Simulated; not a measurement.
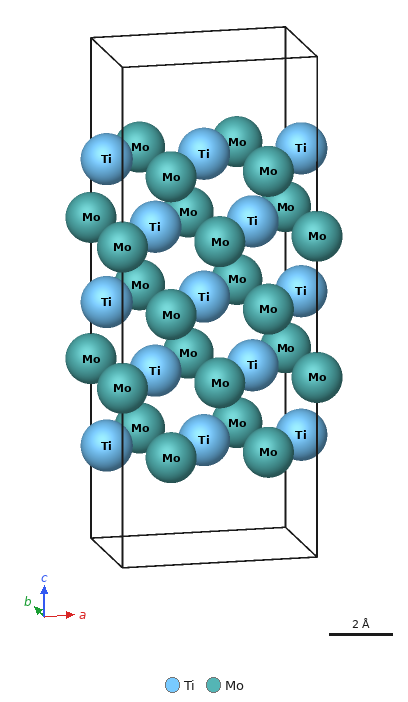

*The structure as given in the input (spheres-only view of the 2 × 1 repeat of the cell, with the vacuum cut short, seen slightly off an axis). An atom can appear more than once, as a periodic image.*

## Single-point calculation, with input and output: TiMo

System: TiMo (slab, 10 atoms in the cell).
Method: DFT PBE, scalar-relativistic, plane waves, PAW, no spin polarisation.

The structure derives from a Materials Project entry. It belongs to a series of runs on one base structure; here: clean surface. Figures and captions count atoms from 1; the log counts them from 0 in places.

## Output
```
Engine: dft, aarch64-unknown-linux-gnu
Pseudopotentials: kind: paw
Pseudopotential: Ti, paw, valence charge 12, recommended cutoff 420 eV (normal), Ti.paw
Pseudopotential: Mo, paw, valence charge 14, recommended cutoff 420 eV (normal), Mo.paw
Functional definition: PBE
  parameter kappa = 0.804
  parameter beta = 0.06672455060314922
  exchange = pbe_x(kappa = kappa, mu = beta*pi^2/3)
  correlation = pbe_c(beta = beta)
Crystal: 10 atoms, lattice volume = 358.223 Å³
Basis set: ecut = 420 eV, 6985 PW (Γ), exchange–correlation on 48×60×360 points (8 copies of the dense FFT grid, shifted against one another)
Bands: 78, of which v1, the nominal top of the filled ones, is band 65 counted from 1 (64 counted from 0)
Symmetry: 4 space group operations
Space group: Pmm2 (ITA 25), of the structure as read, at distance tolerance 7.1e-5 Å
k-points: 63 of 192
Non-local potential: Ti, projectors of the file, l = 0: 3, l = 1: 2, l = 2: 3, l = 3: 1
Non-local potential: Mo, projectors of the file, l = 0: 3, l = 1: 2, l = 2: 2, l = 3: 1
PAW form: soft (Blöchl's): semilocal exchange-correlation on the pseudo side does not see the compensation charge
PAW one-centre angular grid: Ti, 590 points (default); XC on 64 Gauss nodes
PAW one-centre angular grid: Mo, 590 points (default); XC on 64 Gauss nodes
Initial density: read from a saved state, or passed on in memory by an earlier SCF of this step, an earlier step, the calling program or the single point that the run made first
Stability of the state it starts from, as read at its close in the unpolarized treatment: not read negative (Ritz values of 1 − χ₀K, real part plus size of imaginary part, from 1.1 to 1.6, by its mixing steps under the symmetry group of the SCF that read it)
Initial wavefunctions: pseudopotential atomic-orbital guess
Functional: x = pbe(κ = 0.804, μ = 0.2195149727645171), c = pbe(β = 0.06672455060314922)
iter 1 solved again at ethr=9.18e-6 eV; its pass at ethr=3.10e-3 eV (dr2=1.19e-2 eV) is discarded
SCF iter   1: F=—  HF=-37275.467561 eV  |F-HF|=—  |Δ(HF+E_count)|=         —  Δρ=9.39e-4  dr2=7.85e-3  ethr=9.18e-6  p=0.002 e·Å  D=9.40e-4 V/Å  ΔV_dip=-0.02 eV  dr2_dipole=1.87e-4  V_vac-E_F(+/−)=4.59/4.61 eV  ⟨swp⟩=3.3  Hψ=31446  notcnv=0
efield: sawtooth ramp at fractional position 0.9800 (handed on by an earlier solve), width 0.0400; the density the first Hamiltonian is built on has a dipole p = 0.002 e·Å; the dipole correction subtracts the counter field D = 9.40e-4 V/Å, which shifts the + side's vacuum level by -0.02 eV against the − side's; the planar-averaged density in the ramp window peaks in size at 6.3e-7 e/Å³
preconditioner: auto → LDOS  [metal: Δε(μ)=0.003 eV  Ē_g=3.176 eV  σ=0.100 eV  W_gap=0.02  n_scr=70 (ndim 8)  ℏωp=13.9 eV  f_vac=0.500  D(μ)=12.76/eV (n_scr^D=100)  β→1.0]
SCF iter   2: F=—  HF=-37275.466504 eV  |F-HF|=—  |Δ(HF+E_count)|=   1.06e-3  Δρ=6.83e-4  dr2=2.85e-3  ethr=6.03e-6  p=0.001 e·Å  D=5.93e-4 V/Å  ΔV_dip=-0.02 eV  dr2_dipole=4.49e-5  V_vac-E_F(+/−)=4.58/4.60 eV  ⟨swp⟩=2.0  Hψ=6489  notcnv=0
SCF iter   3: F=—  HF=-37275.466309 eV  |F-HF|=—  |Δ(HF+E_count)|=   1.95e-4  Δρ=2.07e-4  dr2=3.17e-4  ethr=2.19e-6  p=0.001 e·Å  D=4.91e-4 V/Å  ΔV_dip=-0.01 eV  dr2_dipole=7.61e-7  V_vac-E_F(+/−)=4.58/4.60 eV  ⟨swp⟩=2.0  Hψ=6317  notcnv=0
SCF iter   4: F=—  HF=-37275.466306 eV  |F-HF|=—  |Δ(HF+E_count)|=   2.94e-6  Δρ=5.40e-5  dr2=2.19e-5  ethr=2.44e-7  p=0.001 e·Å  D=3.85e-4 V/Å  ΔV_dip=-0.01 eV  dr2_dipole=5.93e-8  V_vac-E_F(+/−)=4.58/4.59 eV  ⟨swp⟩=2.1  Hψ=6105  notcnv=0
SCF iter   5: F=—  HF=-37275.466258 eV  |F-HF|=—  |Δ(HF+E_count)|=   4.78e-5  Δρ=1.56e-5  dr2=2.01e-6  ethr=1.68e-8  p=0.001 e·Å  D=2.98e-4 V/Å  ΔV_dip=-0.01 eV  dr2_dipole=8.92e-9  V_vac-E_F(+/−)=4.58/4.59 eV  ⟨swp⟩=2.1  Hψ=6386  notcnv=0
SCF iter   6: F=—  HF=-37275.466259 eV  |F-HF|=—  |Δ(HF+E_count)|=   4.93e-7  Δρ=9.07e-6  dr2=6.84e-7  ethr=1.55e-9  p=0.000 e·Å  D=2.41e-4 V/Å  ΔV_dip=-0.01 eV  dr2_dipole=7.72e-9  V_vac-E_F(+/−)=4.58/4.59 eV  ⟨swp⟩=2.1  Hψ=7900  notcnv=0
SCF iter   7: F=-37275.466259 eV  HF=-37275.466259 eV  |F-HF|=8.50e-9  |Δ(HF+E_count)|=   2.67e-8  Δρ=2.54e-6  dr2=6.10e-8  ethr=7.69e-11  p=0.000 e·Å  D=2.11e-4 V/Å  ΔV_dip=-0.01 eV  dr2_dipole=3.08e-10  V_vac-E_F(+/−)=4.58/4.59 eV  ⟨swp⟩=27.0  Hψ=46959  notcnv=0
SCF 1 converged in 7 iterations: F = -37275.466259 eV  dr2 = 6.10e-8
  greatest PAW one-centre occupation: 0.999 electrons in one spin orbital (limit 2), on the Ti atom at site 4 (counted from 0), in its partial waves of l = 0
```

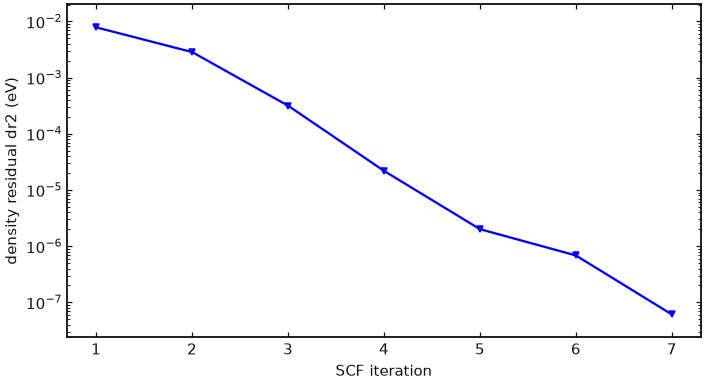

*Convergence of the self-consistent field: density residual dr2 against the SCF iteration.*

The residual falls at every step.

```
NSCF: frozen V_eff on 59 k-points
efield: sawtooth ramp at fractional position 0.9800 (kept from the solve that this one continues, or follows in the run), width 0.0400; the density the first Hamiltonian is built on has a dipole p = 0.000 e·Å; the dipole correction subtracts the counter field D = 2.11e-4 V/Å, which shifts the + side's vacuum level by -0.01 eV against the − side's; the planar-averaged density in the ramp window peaks in size at 6.5e-7 e/Å³
WARN: The output density's exchange-correlation potential varies sharply where the density is thin. Do not read a vacuum level from v_tot or v_xc, or from such a field of the output density. On a cell that repeats whose density bears no net charge and no dipole along the vacuum's axis use v_es (v_loc + v_h of the components); under efield.dipole_correction with no amplitude use v_es + v_field, which holds any external_charges[].barrier, or the levels of the report's work_function block, which leave it out; under a non-zero efield.amplitude the vacuum is tilted and has no level; on a cell that repeats and bears such a dipole with no correction it is tilted too, and efield.dipole_correction with no amplitude gives each side of its ramp a level where efield: is served; in a cell that repeats whose density bears a net charge (total_charge, or a fill off its count) it is curved and has none; of a slab under crystal.periodic whose density bears no net charge use v_es, which has a level on each side, short of where the two are joined; of another it falls or rises all the way out and has none; of a slab beside external_charges read slab_vacuum_level instead, which it has where they leave it neutral. The grid or the basis barely resolves most such structure, and the values can differ between equally converged runs; as a rule a tighter scf.convergence.dr2_threshold does not remove it. Where the density itself ripples (under the LDA too) a higher basis.ecutwfc lessens it. The files hold the spikes' plane waves up to the density's cutoff. Files: v_tot_of_output_density and the like, and their columns of v_z.tsv (output.write_potential); v_xc_of_output_density and the like, and their columns of v_comp_z.tsv (output.write_potential_components). Measured: with its Gaussian average of σ = 0.25 Å subtracted twice, the exchange-correlation potential is over 0.1 eV at 12 of the grid points where the equally averaged density (valence and model cores) is under 1e-3 e/Å³, and 0.152 eV at the most among them, at an averaged density of 1.1e-8 e/Å³. The input density's (outcome.potential() and, of a run that writes arrays, v_tot and v_xc) is over 0.1 eV, so measured, at 33 points of its own thin density, 0.161 eV at the most. See output.write_potential in the manual, Limitations
SCF converged after 7 iterations
Free energy (F): -37275.466259 eV
Harris-Foulkes:  -37275.466259 eV  (|F-HF|=8.50e-9)
Internal energy: -37275.402179 eV  (E = F + TS)
E sigma→0 (E₀):  -37275.434219 eV
Entropy (-TS):   -0.064080 eV (-6.408 meV/atom)
Fermi energy:    5.258899 eV
Dipole field:    D = 0.000194 V/Å  (p = 0.000383 e·Å, saw-weighted, corrected)
Work function:   Φ+ = 4.5801 eV   Φ− = 4.5853 eV
Levels:          The Fermi level and band energies are counted from a zero that moves with the ramp; work functions are not
--- Per-component energies (eV) ---
  E_band       = -2588.580445
  E_kinetic    = 3573.134759
  E_local      = -167838.742344  (includes V_loc(G=0)·N_el)
  E_nonlocal   = 762.246585
  E_hartree    = 82123.342087
  E_xc         = -1402.799643
  E_vxc        = -1752.068586  (∫ρ·V_xc dr)
  E_paw        = -21247.819319  (= ΣΔE_a)
  E_vpaw       = -1579.790855  (= ΣTr[D̂ρ^β])
  E_aug_tail   = 0.000816  (compensation charges beyond the density's cutoff)
  E_efield     = 0.000000  (sawtooth field / dipole correction)
  E_vefield    = 0.001340  (∫n·V_field dr)
  E_ewald      = 66755.234880
  E_smearing   = -0.064080  (= −TS)
  E_closure    = -0.000000  (closes the sum)
  Σ components = -37275.466259   (vs F -37275.466259, Δ=0.00e0)
--- Forces (eV/Å), atoms counted from 1 ---
  atom   1  Ti     0.00000000     0.00000000    -0.09589748
  atom   2  Mo     0.00000000     0.00000000     0.87925673
  atom   3  Ti     0.00000000     0.00000000    -0.66974123
  atom   4  Mo     0.00000000     0.00000000    -0.12279987
  atom   5  Ti     0.00000000     0.00000000    -0.02583312
  atom   6  Mo     0.00000000     0.00000000     0.01604562
  atom   7  Ti     0.00000000     0.00000000     0.02354826
  atom   8  Mo     0.00000000     0.00000000     0.01431869
  atom   9  Ti     0.00000000     0.00000000     0.02411992
  atom  10  Mo     0.00000000     0.00000000    -0.04308492
  max |Σ_I F_I| component: 6.74e-5 eV/Å
--- Band table (eV; the first three rows and the last of 63) ---
  k-point 0: bands = ["-55.1106", "-55.0676", "-55.0123", "-54.9732", "-54.9402", "-51.2963", "-51.2683", "-51.0614", "-51.0032", "-50.9790", "-29.6250", "-29.4347", "-29.4016", "-29.3481", "-29.2672", "-29.2270", "-29.2141", "-29.1895", "-29.1710", "-29.1365", "-29.0279", "-28.9370", "-28.9330", "-28.8711", "-28.7509", "-27.7247", "-27.6789", "-27.4897", "-27.4571", "-27.4354", "-27.3514", "-27.3078", "-27.2859", "-27.2724", "-27.1886", "-27.1387", "-27.1265", "-27.1179", "-27.1134", "-27.0972", "-0.7915", "-0.0414", "0.8919", "1.1344", "1.3988", "1.5714", "1.8462", "1.9872", "2.0209", "2.0594", "2.2250", "2.5202", "3.3918", "3.5743", "3.6181", "3.6415", "4.0150", "4.4120", "4.4206", "4.4619", "4.7275", "4.7314", "4.8609", "5.0623", "5.2051", "5.5866", "5.6898", "6.1819", "6.4040", "6.7265", "6.8901", "7.0291", "7.0426", "7.2320", "7.4970", "7.7272", "7.8621", "7.9313"]
  k-point 1: bands = ["-55.1103", "-55.0673", "-55.0121", "-54.9730", "-54.9400", "-51.2967", "-51.2687", "-51.0619", "-51.0036", "-50.9794", "-29.6239", "-29.4340", "-29.3907", "-29.3380", "-29.2579", "-29.2246", "-29.2069", "-29.1885", "-29.1637", "-29.1340", "-29.0253", "-28.9346", "-28.9330", "-28.8688", "-28.7509", "-27.7256", "-27.6799", "-27.4904", "-27.4606", "-27.4389", "-27.3634", "-27.3203", "-27.2892", "-27.2724", "-27.1917", "-27.1416", "-27.1306", "-27.1269", "-27.1232", "-27.1074", "-0.7150", "0.0331", "0.9639", "1.1811", "1.4594", "1.6011", "1.8751", "2.0294", "2.0884", "2.1227", "2.2716", "2.5427", "3.4616", "3.5955", "3.6094", "3.7103", "4.0821", "4.4234", "4.4756", "4.4951", "4.7480", "4.7987", "4.8542", "5.0109", "5.2303", "5.5275", "5.7097", "6.0344", "6.3671", "6.6173", "6.8593", "7.0355", "7.0957", "7.2417", "7.4494", "7.6988", "7.7693", "7.8443"]
  k-point 2: bands = ["-55.1096", "-55.0666", "-55.0114", "-54.9724", "-54.9395", "-51.2978", "-51.2699", "-51.0632", "-51.0047", "-50.9802", "-29.6207", "-29.4322", "-29.3603", "-29.3098", "-29.2322", "-29.2178", "-29.1932", "-29.1790", "-29.1436", "-29.1271", "-29.0183", "-28.9331", "-28.9279", "-28.8624", "-28.7511", "-27.7282", "-27.6826", "-27.4920", "-27.4702", "-27.4487", "-27.3969", "-27.3551", "-27.2982", "-27.2727", "-27.2000", "-27.1658", "-27.1525", "-27.1496", "-27.1362", "-27.1251", "-0.4914", "0.2501", "1.1715", "1.3135", "1.6288", "1.6812", "1.9617", "2.1337", "2.2733", "2.3214", "2.3971", "2.6313", "3.5954", "3.6549", "3.6702", "3.9135", "4.2799", "4.4805", "4.5114", "4.6907", "4.7508", "4.8437", "4.9133", "5.0068", "5.2824", "5.3962", "5.6872", "5.7669", "6.2658", "6.3934", "6.7714", "6.9935", "7.1342", "7.2683", "7.2898", "7.4231", "7.4859", "7.6179"]
  k-point 62: bands = ["-55.0329", "-55.0103", "-55.0020", "-54.9915", "-54.9589", "-51.2838", "-51.2570", "-51.0288", "-50.9986", "-50.9940", "-29.6468", "-29.6248", "-29.4925", "-29.4625", "-29.3379", "-29.2849", "-29.2644", "-29.2466", "-29.2377", "-29.2344", "-29.1622", "-29.0267", "-29.0180", "-28.8801", "-28.8782", "-27.6790", "-27.6343", "-27.5293", "-27.5058", "-27.4291", "-27.3827", "-27.3819", "-27.3417", "-27.2712", "-27.2238", "-27.1486", "-27.1445", "-27.1444", "-27.1421", "-27.1265", "1.5390", "1.5610", "1.7396", "1.7767", "2.0649", "2.1227", "2.4577", "2.5524", "2.6005", "3.2695", "3.4014", "3.4300", "3.4857", "3.4891", "3.5463", "3.5592", "3.8563", "3.9483", "4.0925", "4.1005", "4.5622", "5.2036", "5.2379", "5.4054", "5.8168", "5.9235", "6.4034", "6.5851", "6.9900", "7.4154", "7.7314", "7.7403", "7.8423", "7.8652", "7.8743", "7.9117", "7.9477", "7.9817"]
--- Band densities, each state counted as filled ---
  window                                       electrons  max residual (eV)  cut levels
  e_range: [-2, -1]                            15.312500             3.5e-9           0
  e_range: [-1, -0.5]                           8.229167             3.5e-9           0
  e_range: [-0.5, -0.25]                        3.343750             3.5e-9           0
  e_range: [-0.25, 0]                           2.708333             1.8e-6           0
  e_range: [0, 0.25]                            3.354167             3.9e-6           0
  e_range: [0.25, 0.5]                          2.510417             3.4e-6           0
  e_range: [0.5, 1]                             4.270833             3.4e-6           0
  e_range: [1, 1.5]                             4.541667             2.9e-6           0
```

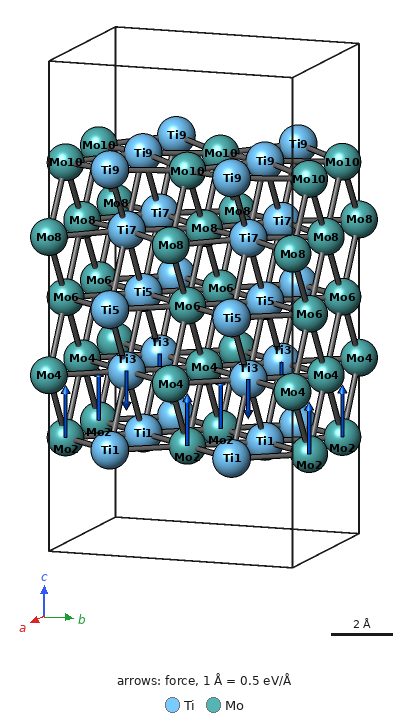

*Forces on the atoms as blue arrows (ball-and-stick view of the 2 × 2 repeat of the cell, with the vacuum cut short, seen slightly off an axis; atoms are numbered from 1 in the order of the input); the smallest are left out.*

The largest act on Mo2 (0.88 eV/Å); Ti3 (0.67 eV/Å). The geometry is not a stationary point of this energy.

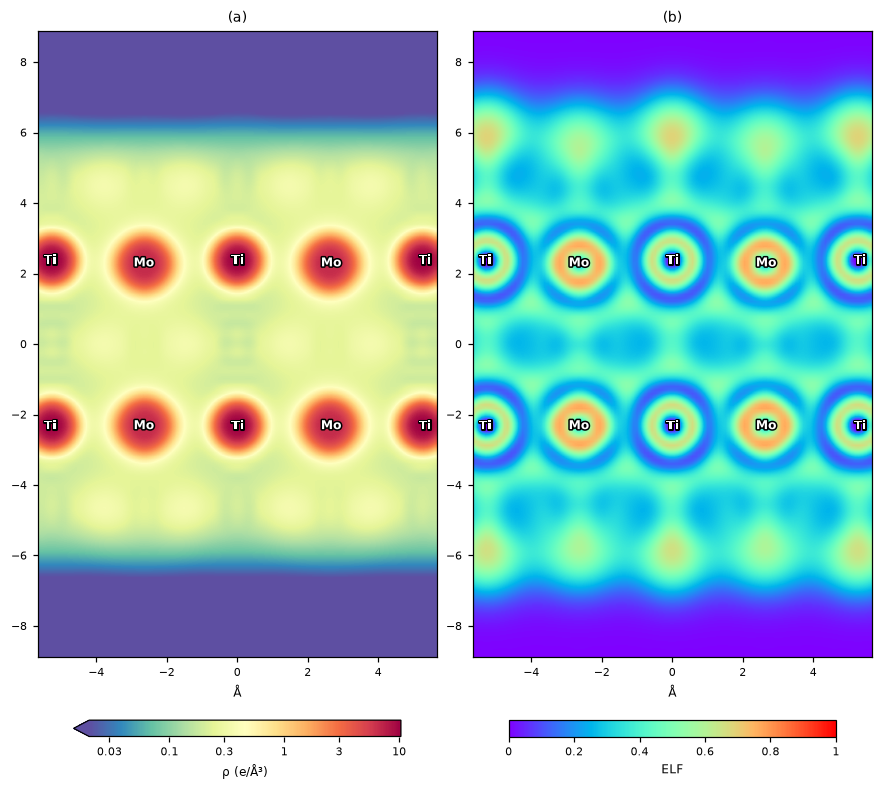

*(a) valence electron density; (b) electron localisation function on the (11̄0) plane of the calculation cell, a cut from vacuum to vacuum.*

Atoms in the plane: Ti and Mo. Ti–Mo (2.66 Å): ρ at the midpoint is about 0.34 e/Å³; the ELF is about 0.30 at the midpoint (no localised pair between them). The density dies away to nearly zero in the vacuum. The strong features right at Ti and Mo lie inside the PAW spheres (semicore, d or f shells) and say nothing about bonding. Core electrons are frozen (PAW), so the fields are smoothed inside the atomic spheres.

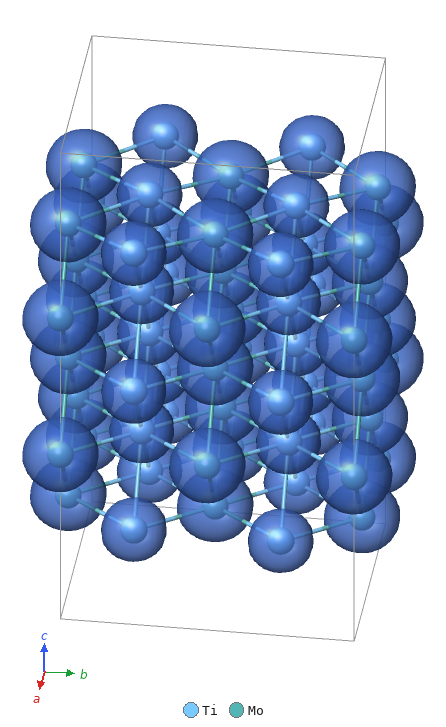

*Isosurface of the valence electron density at 0.5 e/Å³ (blue), seen at an oblique angle. Sticks mark near contacts.*

At this value the density breaks into separate islands; it holds about 75 % of the electrons treated as valence (semicore included). It is pinched off along the Ti–Mo (2.66 Å), Mo–Mo (2.73 Å), Ti–Ti (2.80 Å) and Mo–Mo (2.79 Å) contacts. On the grid the lowest density along these lines, outside the cores, is 0.33 e/Å³ (Ti–Mo, 2.66 Å), 0.39 e/Å³ (Mo–Mo, 2.73 Å), 0.21 e/Å³ (Ti–Ti, 2.80 Å) and 0.33 e/Å³ (Mo–Mo, 2.79 Å).

The run was set up as follows.

## Input file
```yaml
crystal:
  lattice:
    - [3.187144, 0.0, 0.0]
    - [0.0, 4.2507215, 0.0]
    - [0.0, 0.0, 26.441691517]
  atoms:
    - { symbol: Ti, position: [0.0, 0.5, 0.3214620364] }
    - { symbol: Mo, position: [0.5, 0.0, 0.3214620364] }
    - { symbol: Ti, position: [0.5, 0.5, 0.4107310182] }
    - { symbol: Mo, position: [0.0, 0.0, 0.4107310182] }
    - { symbol: Ti, position: [0.0, 0.5, 0.4989776236] }
    - { symbol: Mo, position: [0.5, 0.0, 0.4985410153] }
    - { symbol: Ti, position: [0.5, 0.5, 0.5887673164] }
    - { symbol: Mo, position: [0.0, 0.0, 0.5853505537] }
    - { symbol: Ti, position: [0.0, 0.5, 0.675716745] }
    - { symbol: Mo, position: [0.5, 0.0, 0.6689513092] }
basis:
  ecutwfc: 420.0
  fft_grid_basis: typed
kpoints:
  mp_grid: { grid: [16, 12, 1] }
hamiltonian:
  xc: pbe
  pseudopotentials: { kind: paw }
scf:
  occupations: { method: gaussian, width: 0.1 }
output:
  forces: true
  eigenvalues: true
  band_densities:
    - { e_range: [-2.0, -1.0] }
    - { e_range: [-1.0, -0.5] }
    - { e_range: [-0.5, -0.25] }
    - { e_range: [-0.25, 0.0] }
    - { e_range: [0.0, 0.25] }
    - { e_range: [0.25, 0.5] }
    - { e_range: [0.5, 1.0] }
    - { e_range: [1.0, 1.5] }
  band_residual_tolerance: 1.0e-05
  write_potential: true
  elf: true
  write_density: true
  volumetric_format: npy
efield:
  axis: 3
  dipole_correction: true
  ramp_width: 0.04
checkpoint:
  read: start.run
  write: ck
  compress: false
  write_wavefunctions: false
  write_every: 100000
```

Launch command:
```bash
dft run input.yaml --threads 1 --pin off --max-ram 2211MiB --backend cpu --events-out ev --progress --plain --runs-dir out
```

## Key numbers

```csv
quantity,value
outcome,converged
electrons treated,130
free energy,−37275.4663 eV
"work function, top face",4.58 eV
"work function, bottom face",4.59 eV
Fermi energy,5.259 eV
gap on the k-point mesh,none (metallic)
work function (upper face),4.58 eV
largest force (length of the vector),0.879 eV/Å
hardware,"1 thread of Arm Neoverse N1, 98 GiB of memory available, shared host"
wall time,18 min
peak memory,1.7 GiB
```

## Notes

The program warns: the exchange-correlation potential is rough where the density is thin.
